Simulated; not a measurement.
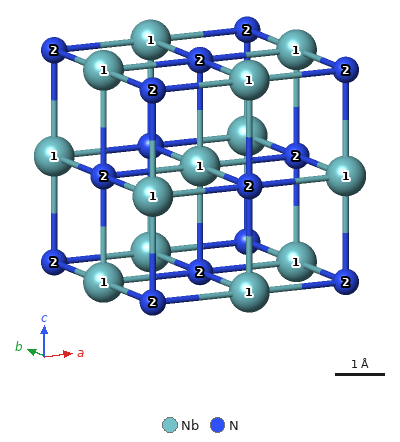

Figure 1. The input geometry (ball-and-stick view of the cell 4 times as large as that of the calculation, set on its symmetry axes, seen at an oblique angle; atoms are numbered from 1 in the order of the input). Near neighbours in the crystal (not all of them lie inside the picture): Nb has 6 N at 2.24 Å; N has 6 Nb at 2.24 Å.

## Single-point calculation of NbN

NbN (2 atoms in the cell), computed with DFT PBEsol, scalar-relativistic, plane waves, PAW, PAW set soft_1, no spin polarisation.

The structure derives from an entry of the Crystallography Open Database. Figures and captions count atoms from 1; the log counts them from 0 in places.

Input:
```yaml
crystal:
  lattice:
    - [0.0, 2.2449238515, 2.2449238515]
    - [2.2449238515, 0.0, 2.2449238515]
    - [2.2449238515, 2.2449238515, 0.0]
  atoms:
    - { symbol: Nb, position: [0.5, 0.5, 0.5] }
    - { symbol: "N", position: [0.0, 0.0, 0.0] }
basis:
  ecutwfc: 520.0
kpoints:
  mp_grid: { grid: [18, 18, 18] }
hamiltonian:
  xc: pbesol
  pseudopotentials: { kind: paw, paw: { folder: soft_1 } }
scf:
  occupations: { method: gaussian, width: 0.15 }
output:
  forces: true
  stress: true
  eigenvalues: true
  write_density: true
  write_potential: true
  elf: true
  volumetric_format: npy
```

Launched with:
```bash
dft run input.yaml --threads 1 --pin off --max-ram 2048MiB --backend cpu --events-out ev --progress --plain --runs-dir out
```

Log:
```
Warning: [file] the record states the generating functional pbe (its physics header spells it `PBE`), which answers neither for hamiltonian.xc's functional nor for the pbesol family's — results may be inconsistent (PPs are generated against a specific XC)
Warning: [file] the record states the generating functional pbe (its physics header spells it `PBE`), which answers neither for hamiltonian.xc's functional nor for the pbesol family's — results may be inconsistent (PPs are generated against a specific XC)
Engine: dft, x86_64-unknown-linux-gnu
Pseudopotentials: kind: paw
Pseudopotential: Nb, paw, valence charge 13, recommended cutoff 420 eV (normal), [file]
Pseudopotential: N, paw, valence charge 5, recommended cutoff 420 eV (normal), [file]
Functional definition: PBEsol
  exchange = pbesol_x
  correlation = pbesol_c
Crystal: 2 atoms, lattice volume = 22.627 Å³
Basis set: ecut = 520 eV, 609 PW (Γ), exchange–correlation on 48×48×48 points (8 copies of the dense FFT grid, shifted against one another)
Bands: 13, of which v1, the nominal top of the filled ones, is band 9 counted from 1 (8 counted from 0)
Symmetry: 48 space group operations
Space group: Fm-3m (ITA 225), of the structure as read, at distance tolerance 2.8e-5 Å
k-points: 195 of 5832
Non-local potential: Nb, projectors of the file, l = 0: 3, l = 1: 2, l = 2: 2, l = 3: 1
Non-local potential: N, projectors of the file, l = 0: 2, l = 1: 2, l = 2: 1
PAW form: soft (Blöchl's): semilocal exchange-correlation on the pseudo side does not see the compensation charge
PAW frozen core: Nb, regenerated for the run's functional, and the local potential with it (the file was generated under x = pbe(κ = 0.804, μ = 0.2195149727645171), c = pbe(β = 0.06672455060314922))
PAW frozen core: N, regenerated for the run's functional, and the local potential with it (the file was generated under x = pbe(κ = 0.804, μ = 0.2195149727645171), c = pbe(β = 0.06672455060314922))
PAW one-centre angular grid: Nb, 590 points (default); XC on 64 Gauss nodes
PAW one-centre angular grid: N, 110 points (default); XC on 64 Gauss nodes
Initial density: superposition of atomic densities (chi_scale 0.1, normalization cell, long waves kept (reshape's long-wave potential 0.00 eV rms))
Initial wavefunctions: pseudopotential atomic-orbital guess
Functional: x = pbesol(κ = 0.804, μ = 0.12345679012345678), c = pbesol(β = 0.046)
SCF iter   1: F=—  HF=-4876.917686 eV  |F-HF|=—  |Δ(HF+E_count)|=         —  Δρ=9.49e-2  dr2=2.90e0  ethr=3.10e-3  ⟨swp⟩=5.0  Hψ=27789  notcnv=0  defer=23
automatic band count: the SCF goes on with 17 bands, as 13 were too few: the levels above may hold too much charge
preconditioner: auto → none  [metal: Δε(μ)=0.040 eV  Ē_g=14.959 eV  σ=0.150 eV  W_gap=0.15  n_scr=8 (ndim 8)  ℏωp=24.7 eV  f_vac=0.000  D(μ)=0.89/eV (n_scr^D=8)  sad-step TF]
SCF iter   2: F=—  HF=-4876.592352 eV  |F-HF|=—  |Δ(HF+E_count)|=   3.25e-1  Δρ=7.13e-2  dr2=1.65e0  ethr=3.10e-3  ⟨swp⟩=2.0  Hψ=5777  notcnv=0  defer=427
SCF iter   3: F=—  HF=-4876.185378 eV  |F-HF|=—  |Δ(HF+E_count)|=   4.07e-1  Δρ=1.17e-2  dr2=4.42e-2  ethr=3.10e-3  ⟨swp⟩=2.5  Hψ=4700  notcnv=0  defer=427
SCF iter   4: F=—  HF=-4876.175226 eV  |F-HF|=—  |Δ(HF+E_count)|=   1.02e-2  Δρ=1.02e-3  dr2=1.06e-4  ethr=2.46e-4  ⟨swp⟩=1.3  Hψ=4633  notcnv=0  defer=529
SCF iter   5: F=—  HF=-4876.175297 eV  |F-HF|=—  |Δ(HF+E_count)|=   7.17e-5  Δρ=2.38e-4  dr2=1.54e-5  ethr=5.86e-7  ⟨swp⟩=2.0  Hψ=4408  notcnv=0  defer=529
SCF iter   6: F=—  HF=-4876.175297 eV  |F-HF|=—  |Δ(HF+E_count)|=   4.79e-7  Δρ=3.00e-5  dr2=5.45e-8  ethr=5.56e-10  ⟨swp⟩=11.4  Hψ=23898  notcnv=0
SCF iter   7: F=-4876.175297 eV  HF=-4876.175297 eV  |F-HF|=2.40e-9  |Δ(HF+E_count)|=   4.61e-8  Δρ=4.11e-6  dr2=3.41e-9  ethr=3.03e-10  ⟨swp⟩=5.1  Hψ=14658  notcnv=0
SCF 1 converged in 7 iterations: F = -4876.175297 eV  dr2 = 3.41e-9
  greatest PAW one-centre occupation: 0.998 electrons in one spin orbital (limit 2), on the Nb atom at site 0 (counted from 0), in its partial waves of l = 0
SCF converged after 7 iterations
Free energy (F): -4876.175297 eV
Harris-Foulkes:  -4876.175297 eV  (|F-HF|=2.40e-9)
Internal energy: -4876.163762 eV  (E = F + TS)
E sigma→0 (E₀):  -4876.169530 eV
Entropy (-TS):   -0.011534 eV (-5.767 meV/atom)
Fermi energy:    19.030594 eV
--- Per-component energies (eV) ---
  E_band       = -34.831683
  E_kinetic    = 498.741363
  E_local      = -708.303466  (includes V_loc(G=0)·N_el)
  E_nonlocal   = 130.053827
  E_hartree    = 228.558467
  E_xc         = -223.376975
  E_vxc        = -274.931244  (∫ρ·V_xc dr)
  E_paw        = -3148.558365  (= ΣΔE_a)
  E_vpaw       = -137.509253  (= ΣTr[D̂ρ^β])
  E_aug_tail   = -0.000017  (compensation charges beyond the density's cutoff)
  E_ewald      = -1653.495405
  E_core_change = 0.216808  (= ΣΔE_core)
  E_smearing   = -0.011534  (= −TS)
  E_closure    = 0.000000  (closes the sum)
  Σ components = -4876.175297   (vs F -4876.175297, Δ=0.00e0)
--- Forces (eV/Å), atoms counted from 1 ---
  atom   1  Nb     0.00000000    -0.00000000    -0.00000000
  atom   2  N     -0.00000000     0.00000000     0.00000000
  max |Σ_I F_I| component: 3.21e-29 eV/Å
--- Stress (GPa, compression-positive) ---
      -21.012424      -0.000000       0.000000
       -0.000000     -21.012424       0.000000
        0.000000       0.000000     -21.012424
  P = ⅓ Tr σ = -21.0124 GPa (-210.124 kbar)
--- Band table (eV; the first three rows and the last of 195) ---
  k-point 0: bands = ["-37.2844", "-13.0271", "-13.0271", "-13.0271", "1.8909", "15.8973", "15.8973", "15.8973", "17.1661", "17.1661", "17.1661", "18.8575", "18.8575", "21.6731", "28.3619", "40.6079", "40.6079"]
  k-point 1: bands = ["-37.2814", "-13.0545", "-13.0294", "-13.0294", "1.9511", "15.5197", "15.6165", "15.6165", "17.2794", "17.2794", "17.3684", "19.1628", "19.1628", "21.8643", "28.5491", "39.8860", "40.2500"]
  k-point 2: bands = ["-37.2725", "-13.1326", "-13.0362", "-13.0362", "2.1259", "14.7459", "15.0348", "15.0348", "17.5303", "17.5303", "17.6889", "19.8995", "19.8995", "22.3732", "29.0689", "38.5082", "39.2640"]
  k-point 194: bands = ["-37.1481", "-13.5562", "-13.4816", "-13.3306", "3.1745", "12.7677", "13.2187", "13.2611", "18.4284", "19.4332", "21.5726", "22.0117", "23.1496", "29.7506", "29.7511", "30.7342", "34.0381"]
```

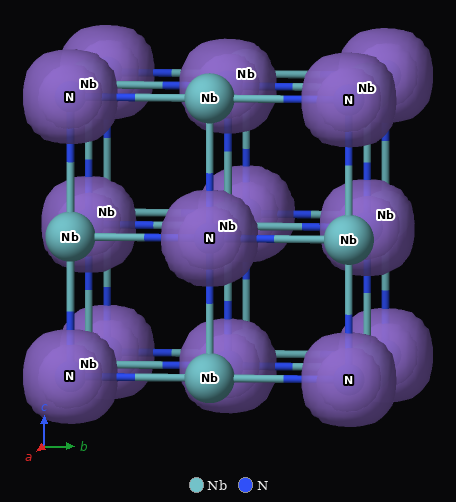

Figure 2. Isosurface of the electron localisation function at 0.75 (purple), seen at an oblique angle. Only the valence region is drawn (cores and ρ < 0.01 e/Å³ removed). Sticks mark near contacts. The outline is the cell set on symmetry axes. Profiles from the grid: Nb–N (2.24 Å): the ELF is about 0.15 at the midpoint; no shared pair; the contact is polar. The fields are those of the smooth PAW valence density.

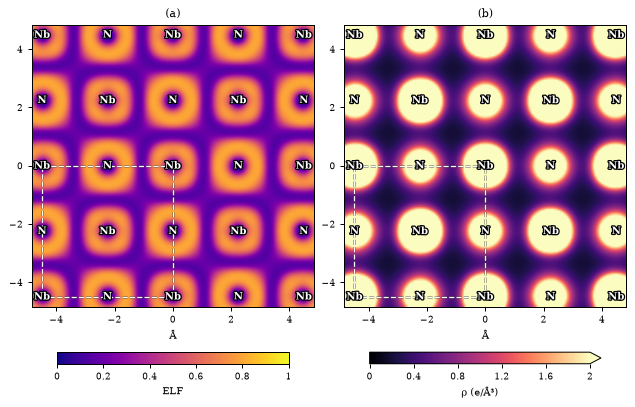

Figure 3. (a) ELF; (b) valence charge density (pseudo) on the (100) plane of the conventional cell. Nb–N (2.24 Å): ρ at the midpoint is about 0.5 e/Å³; the ELF is about 0.15 at the midpoint; a polar contact without a shared pair, in a metal. Away from the nuclei the density in this plane falls to 0.2 e/Å³ at its lowest. The strong features right at Nb lie inside the PAW spheres (semicore, d or f shells) and say nothing about bonding.

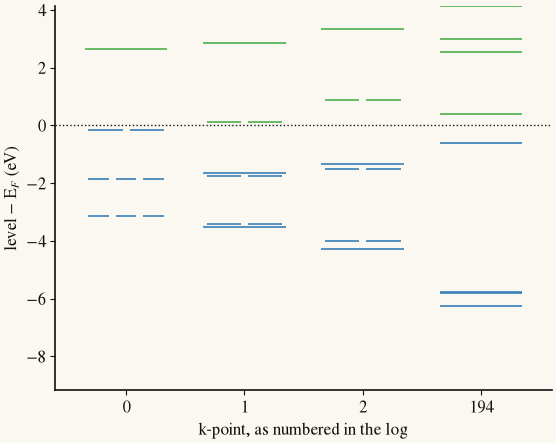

Figure 4. Kohn–Sham levels near the Fermi level (dotted) at the few k-points that the log prints; levels within 0.02 eV of each other stand side by side. The system is metallic on the full mesh.

Key numbers:

```csv
quantity,value
outcome,converged
space group (tolerance 0.01 Å),Fm-3m (225)
electrons treated,18
free energy,−4876.1753 eV
Fermi energy,19.031 eV
gap on the k-point mesh,none (metallic)
pressure,−21.01 GPa
largest force (length of the vector),under 0.001 eV/Å
hardware,"1 thread of Intel Xeon (Granite Rapids), 32 GiB of memory available, shared host"
wall time,4.8 s
peak memory,0.42 GiB
```

Remarks:

Warnings of the run: the PAW datasets were made with another functional. The cell is under a tension of 21 GPa at this level, so it is not at its equilibrium volume.
